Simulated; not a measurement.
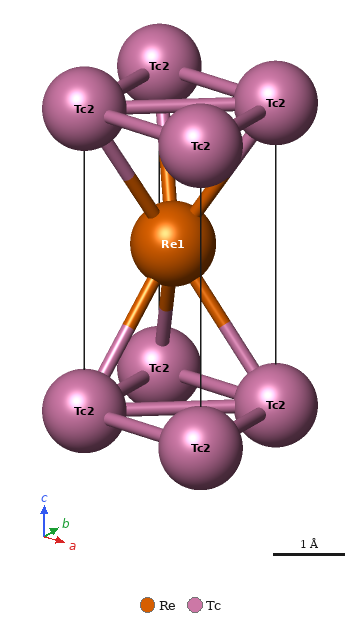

*The input geometry (ball-and-stick view of the cell of the calculation, seen slightly off an axis; atoms are numbered from 1 in the order of the input). An atom can appear more than once, as a periodic image.*

## Single-point calculation, with input and output: ReTc

The run: single-point calculation of ReTc (P-6m2, 2 atoms in the cell). Method and program: DFT, r2SCAN, dispersion d3bjatm, plane waves, PAW, no spin polarisation.

The structure derives from a Materials Project entry. Figures and captions count atoms from 1; the log counts them from 0 in places.

### Input
```yaml
crystal:
  lattice:
    - [2.749299284215, 1.077350313496e-10, 0.0]
    - [-1.374649642201, 2.380963022683, 0.0]
    - [0.0, 0.0, 4.4402672009]
  atoms:
    - { symbol: Re, position: [0.3333333333333, 0.6666666666667, 0.5] }
    - { symbol: Tc, position: [0.0, -2.775557561563e-17, 0.0] }
basis:
  ecutwfc: 600
  ecutrho_ratio: 5
kpoints:
  mp_grid: { grid: [14, 14, 8] }
hamiltonian:
  xc: r2scan
  dispersion: d3bjatm
scf:
  occupations: { method: gaussian, width: 0.05 }
  lower_state_search: light
output:
  forces: true
  stress: true
  write_density: true
  write_potential: true
  elf: true
  volumetric_format: npy
```

Machine: 4 threads of Arm Neoverse V2, 112 GiB of memory available, shared host.

Command:
```bash
dft run input.yaml --threads 4 --pin off --max-ram 9216MiB --backend cpu --events-out ev --progress --plain --runs-dir out
```

### Log
```
Engine: dft, aarch64-unknown-linux-gnu
Pseudopotentials: kind: paw
Pseudopotential: Re, paw, valence charge 15, recommended cutoff 500 eV (meta_gga), Re.paw
Pseudopotential: Tc, paw, valence charge 15, recommended cutoff 500 eV (normal), Tc.paw
Functional definition: r2SCAN
  parameter k0 = 0.174
  parameter k1 = 0.065
  parameter a1 = 4.9479
  exchange = r2scan_x(k0 = k0, k1 = k1, a1 = a1)
  correlation = r2scan_c
Crystal: 2 atoms, lattice volume = 29.066 Å³
Basis set: ecut = 600 eV, 989 PW (Γ), exchange–correlation on 100×100×160 points (64 copies of the dense FFT grid, shifted against one another)
Bands: 19, of which v1, the nominal top of the filled ones, is band 15 counted from 1 (14 counted from 0)
Symmetry: 12 space group operations
Space group: P-6m2 (ITA 187), of the structure as read, at distance tolerance 3.1e-5 Å
k-points: 120 of 1568 (time reversal used)
Non-local potential: Re, projectors of the file, l = 0: 3, l = 1: 2, l = 2: 2, l = 3: 1
Non-local potential: Tc, projectors of the file, l = 0: 3, l = 1: 3, l = 2: 2, l = 3: 2
PAW form: soft (Blöchl's): semilocal exchange-correlation on the pseudo side does not see the compensation charge
PAW frozen core: Re, regenerated for the run's functional (the file was generated under x = pbe(κ = 0.804, μ = 0.2195149727645171), c = pbe(β = 0.06672455060314922))
PAW frozen core: Tc, regenerated for the run's functional (the file was generated under x = pbe(κ = 0.804, μ = 0.2195149727645171), c = pbe(β = 0.06672455060314922))
PAW one-centre angular grid: Re, 590 points (default); XC on 160 Gauss nodes
PAW one-centre angular grid: Tc, 590 points (default); XC on 160 Gauss nodes
Initial density: superposition of atomic densities (chi_scale 0.1, normalization cell)
Initial wavefunctions: pseudopotential atomic-orbital guess
Functional: x = r2scan, c = r2scan; τ floored in thin density (d = 2e-4 eV/Å³)
SCF iter   1: F=—  HF=-16291.286862 eV  |F-HF|=—  |Δ(HF+E_count)|=         —  Δρ=7.08e-2  dr2=2.78e0  dr2_τ=1.08e-1  ethr=3.10e-3  ⟨swp⟩=5.2  Hψ=9556  notcnv=0
preconditioner: auto → none  [metal: Δε(μ)=0.038 eV  Ē_g=6.057 eV  σ=0.050 eV  W_gap=0.36  n_scr=8 (ndim 8)  ℏωp=25.8 eV  f_vac=0.000  D(μ)=1.60/eV (n_scr^D=22)  sad-step TF]
SCF iter   2: F=—  HF=-16290.920221 eV  |F-HF|=—  |Δ(HF+E_count)|=   3.67e-1  Δρ=3.63e-2  dr2=3.67e-1  dr2_τ=2.25e-1  ethr=3.10e-3  ⟨swp⟩=2.3  Hψ=4120  notcnv=0  defer=18
SCF iter   3: F=—  HF=-16290.981309 eV  |F-HF|=—  |Δ(HF+E_count)|=   6.11e-2  Δρ=4.03e-2  dr2=1.27e0  dr2_τ=1.99e-1  ethr=1.22e-3  ⟨swp⟩=2.2  Hψ=4390  notcnv=0  defer=18  recentre
SCF iter   4: F=—  HF=-16290.875254 eV  |F-HF|=—  |Δ(HF+E_count)|=   1.06e-1  Δρ=9.82e-3  dr2=2.88e-2  dr2_τ=3.48e-3  ethr=1.22e-3  ⟨swp⟩=2.1  Hψ=3573  notcnv=0  defer=18
SCF iter   5: F=—  HF=-16290.875774 eV  |F-HF|=—  |Δ(HF+E_count)|=   5.21e-4  Δρ=2.54e-3  dr2=2.45e-3  dr2_τ=5.44e-4  ethr=9.60e-5  ⟨swp⟩=2.1  Hψ=4056  notcnv=0  defer=18
SCF iter   6: F=—  HF=-16290.875475 eV  |F-HF|=—  |Δ(HF+E_count)|=   3.00e-4  Δρ=4.61e-4  dr2=1.18e-4  dr2_τ=1.11e-5  ethr=8.16e-6  ⟨swp⟩=2.1  Hψ=3105  notcnv=0  defer=18
SCF iter   7: F=—  HF=-16290.875475 eV  |F-HF|=—  |Δ(HF+E_count)|=   6.53e-7  Δρ=7.68e-5  dr2=8.82e-7  dr2_τ=2.16e-7  ethr=3.94e-7  ⟨swp⟩=2.2  Hψ=3270  notcnv=0  defer=18
SCF iter   8: F=—  HF=-16290.875473 eV  |F-HF|=—  |Δ(HF+E_count)|=   2.19e-6  Δρ=1.57e-5  dr2=6.92e-8  dr2_τ=1.75e-8  ethr=3.33e-10  ⟨swp⟩=10.2  Hψ=16999  notcnv=0
SCF iter   9: F=-16290.875473 eV  HF=-16290.875473 eV  |F-HF|=2.77e-9  |Δ(HF+E_count)|=   1.70e-8  Δρ=3.73e-6  dr2=4.03e-9  dr2_τ=1.01e-9  ethr=2.31e-10  ⟨swp⟩=5.8  Hψ=13324  notcnv=0
SCF 1 converged in 9 iterations: F = -16290.875473 eV  dr2 = 4.03e-9
  greatest PAW one-centre occupation: 1.000 electrons in one spin orbital (limit 2), on the Re atom at site 0 (counted from 0), in its partial waves of l = 0
SCF converged after 9 iterations
Free energy (F): -16290.875473 eV
Harris-Foulkes:  -16290.875473 eV  (|F-HF|=2.77e-9)
Internal energy: -16290.873815 eV  (E = F + TS)
E sigma→0 (E₀):  -16290.874644 eV
Entropy (-TS):   -0.001658 eV (-0.829 meV/atom)
Fermi energy:    22.976256 eV
--- Per-component energies (eV) ---
  E_band       = -150.959679
  E_kinetic    = 1164.661214
  E_local      = -1941.897996  (includes V_loc(G=0)·N_el)
  E_nonlocal   = 334.227823
  E_hartree    = 592.615211
  E_xc         = -621.292276
  E_vxc        = -672.753751  (∫ρ·V_xc dr)
  E_paw        = -11983.634107  (= ΣΔE_a)
  E_vpaw       = -260.701229  (= ΣTr[D̂ρ^β])
  E_aug_tail   = -0.000008  (compensation charges beyond the density's cutoff)
  E_vtau       = 40.271990  (kinetic-family band-sum trace: ∫τ·v_τ [+ j·A + Jᵃ·Aᵃ] dr)
  E_ewald      = -3834.386975
  E_disp       = -0.452288  (pairwise vdW)
  E_core_change = -0.714412  (= ΣΔE_core)
  E_smearing   = -0.001658  (= −TS)
  E_closure    = 0.000000  (closes the sum)
  Σ components = -16290.875473   (vs F -16290.875473, Δ=0.00e0)
--- Forces (eV/Å), atoms counted from 1 ---
  atom   1  Re     0.00000000     0.00000000     0.00000000
  atom   2  Tc    -0.00000000     0.00000000     0.00000000
  max |Σ_I F_I| component: 9.25e-18 eV/Å
--- Stress (GPa, compression-positive) ---
       -3.414833      -0.000000       0.000000
        0.000000      -3.414833       0.000000
        0.000000       0.000000      -3.815037
  P = ⅓ Tr σ = -3.5482 GPa (-35.482 kbar)
--- Band table (eV; the first three rows and the last of 120) ---
  k-point 0: bands = ["-58.7117", "-45.7181", "-20.1834", "-19.4620", "-19.4620", "-16.8847", "-16.4753", "-16.4753", "13.7230", "16.9009", "21.3806", "21.4028", "21.4028", "22.1936", "22.1936", "23.0576", "23.0576", "24.0388", "26.1425"]
  k-point 1: bands = ["-58.7116", "-45.7184", "-20.1650", "-19.4617", "-19.4617", "-16.9097", "-16.4758", "-16.4758", "13.8915", "16.9537", "21.2752", "21.3149", "21.3149", "22.0811", "22.0811", "23.3076", "23.3076", "23.5229", "26.1556"]
  k-point 2: bands = ["-58.7115", "-45.7191", "-20.1193", "-19.4608", "-19.4608", "-16.9714", "-16.4771", "-16.4771", "14.3516", "17.0807", "21.0092", "21.1855", "21.1855", "21.8127", "21.8127", "22.3810", "23.8896", "23.8896", "26.1169"]
  k-point 119: bands = ["-58.6129", "-45.5538", "-20.2597", "-20.0958", "-19.9370", "-17.1949", "-17.0500", "-16.8289", "18.3963", "18.5593", "19.3913", "19.5329", "20.7756", "21.0249", "22.9872", "23.0596", "25.9885", "26.3626", "32.0077"]
```

### File rho_z.tsv
```
# z_ang	rho[e/angstrom^3]
# format = dft-planar-average/11
# lattice	2.749299284	0.000000000	0.000000000
# lattice	-1.374649642	2.380963023	0.000000000
# lattice	0.000000000	0.000000000	4.440267201
# sites	2
# site	75	-0.000000000	1.587308682	2.220133600
# site	43	0.000000000	-0.000000000	0.000000000
0.000000	1.886709e0
0.111007	1.853031e0
0.222013	1.738661e0
0.333020	1.527395e0
0.444027	1.240087e0
0.555033	9.381578e-1
0.666040	6.858098e-1
0.777047	5.136173e-1
0.888053	4.156428e-1
0.999060	3.702835e-1
1.110067	3.601102e-1
1.221073	3.788603e-1
1.332080	4.321882e-1
1.443087	5.354805e-1
1.554094	7.040571e-1
1.665100	9.379568e-1
1.776107	1.210142e0
1.887114	1.471516e0
1.998120	1.674351e0
2.109127	1.795076e0
2.220134	1.833937e0
2.331140	1.795076e0
2.442147	1.674351e0
2.553154	1.471516e0
2.664160	1.210142e0
2.775167	9.379568e-1
2.886174	7.040571e-1
2.997180	5.354805e-1
3.108187	4.321882e-1
3.219194	3.788603e-1
3.330200	3.601102e-1
3.441207	3.702835e-1
3.552214	4.156428e-1
3.663220	5.136173e-1
3.774227	6.858098e-1
3.885234	9.381578e-1
3.996240	1.240087e0
4.107247	1.527395e0
4.218254	1.738661e0
4.329261	1.853031e0
```

### File v_z.tsv
```
# z_ang	v_es[eV]	v_tot[eV]
# format = dft-planar-average/11
# xc	r2scan
# density_cutoff_ev	3000
# datasets	Re=:simpson_from_first_knot:soft:shift=0	Tc=:simpson_from_first_knot:soft:shift=0
# lattice	2.749299284	0.000000000	0.000000000
# lattice	-1.374649642	2.380963023	0.000000000
# lattice	0.000000000	0.000000000	4.440267201
# sites	2
# site	75	-0.000000000	1.587308682	2.220133600
# site	43	0.000000000	-0.000000000	0.000000000
0.000000	-9.572880e0	-2.797265e1
0.111007	-8.519909e0	-2.681404e1
0.222013	-5.506036e0	-2.345497e1
0.333020	-9.465176e-1	-1.824779e1
0.444027	4.485118e0	-1.184930e1
0.555033	9.948669e0	-5.215113e0
0.666040	1.462340e1	5.842463e-1
0.777047	1.800139e1	4.874138e0
0.888053	2.004147e1	7.495035e0
0.999060	2.105512e1	8.814200e0
1.110067	2.126841e1	9.107583e0
1.221073	2.066290e1	8.236891e0
1.332080	1.907597e1	6.261354e0
1.443087	1.639989e1	3.012580e0
1.554094	1.296149e1	-1.425706e0
1.665100	9.283181e0	-6.365591e0
1.776107	5.804727e0	-1.125882e1
1.887114	2.811728e0	-1.556983e1
1.998120	5.045948e-1	-1.887819e1
2.109127	-9.600422e-1	-2.098403e1
2.220134	-1.462585e0	-2.169698e1
2.331140	-9.600422e-1	-2.098403e1
2.442147	5.045948e-1	-1.887819e1
2.553154	2.811728e0	-1.556983e1
2.664160	5.804727e0	-1.125882e1
2.775167	9.283181e0	-6.365591e0
2.886174	1.296149e1	-1.425706e0
2.997180	1.639989e1	3.012580e0
3.108187	1.907597e1	6.261354e0
3.219194	2.066290e1	8.236891e0
3.330200	2.126841e1	9.107583e0
3.441207	2.105512e1	8.814200e0
3.552214	2.004147e1	7.495035e0
3.663220	1.800139e1	4.874138e0
3.774227	1.462340e1	5.842463e-1
3.885234	9.948669e0	-5.215113e0
3.996240	4.485118e0	-1.184930e1
4.107247	-9.465176e-1	-1.824779e1
4.218254	-5.506036e0	-2.345497e1
4.329261	-8.519909e0	-2.681404e1
```

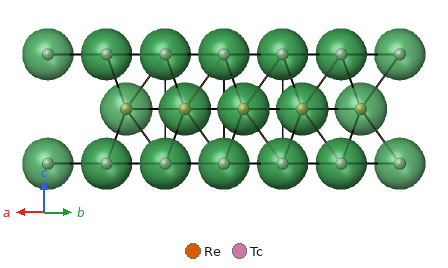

*Isosurface of the valence electron density at 0.6 e/Å³ (green), seen along [110]. Sticks mark near contacts. The outline is the cell set on symmetry axes.*

At this value the density breaks into separate islands; it holds about 75 % of the electrons treated as valence (semicore included). It is pinched off along the Re–Tc (2.73 Å), Re–Re (2.75 Å) and Tc–Tc (2.75 Å) contacts. On the grid the lowest density along these lines, outside the cores, is 0.41 e/Å³ (Re–Tc, 2.73 Å), 0.43 e/Å³ (Re–Re, 2.75 Å) and 0.37 e/Å³ (Tc–Tc, 2.75 Å). The fields are those of the smooth PAW valence density.

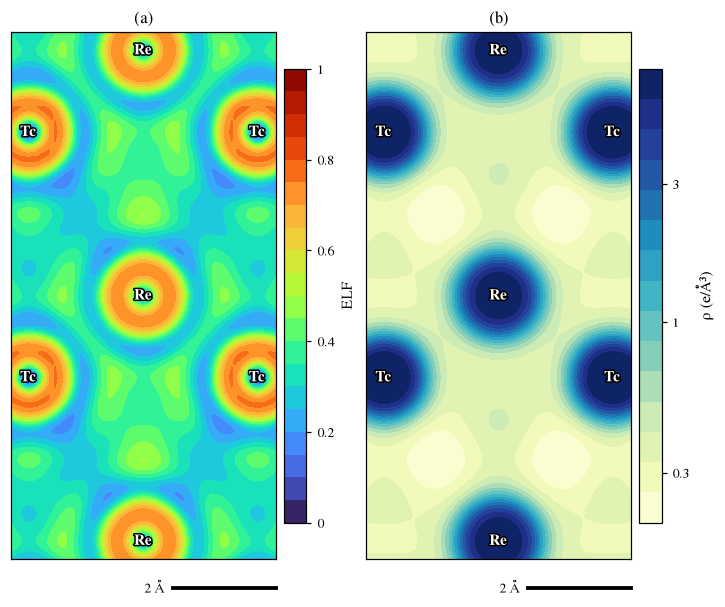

*(a) electron localisation function; (b) valence charge density (pseudo) on the (110) plane of the conventional cell.*

Re–Tc (2.73 Å): ρ is about 0.41 e/Å³ halfway; the ELF is about 0.35 at the midpoint, as expected for metallic bonding. Away from the nuclei the density in this plane falls to 0.2 e/Å³ at its lowest. The strong features right at Re and Tc lie inside the PAW spheres (semicore, d or f shells) and say nothing about bonding.

### Key numbers

- outcome: converged
- space group (tolerance 0.01 Å): P-6m2 (187)
- electrons treated: 30
- free energy: −16290.8755 eV
- Fermi energy: 22.976 eV
- pressure: −3.55 GPa
- largest force (length of the vector): under 0.001 eV/Å
- wall time: 7.1 s (CPU time 27 s)
- peak memory: 0.53 GiB

### Remarks

Settings chosen away from the usual ones: hamiltonian.dispersion = "d3bjatm", scf.lower_state_search = "light". Spin–orbit coupling is left out, which matters for Re.
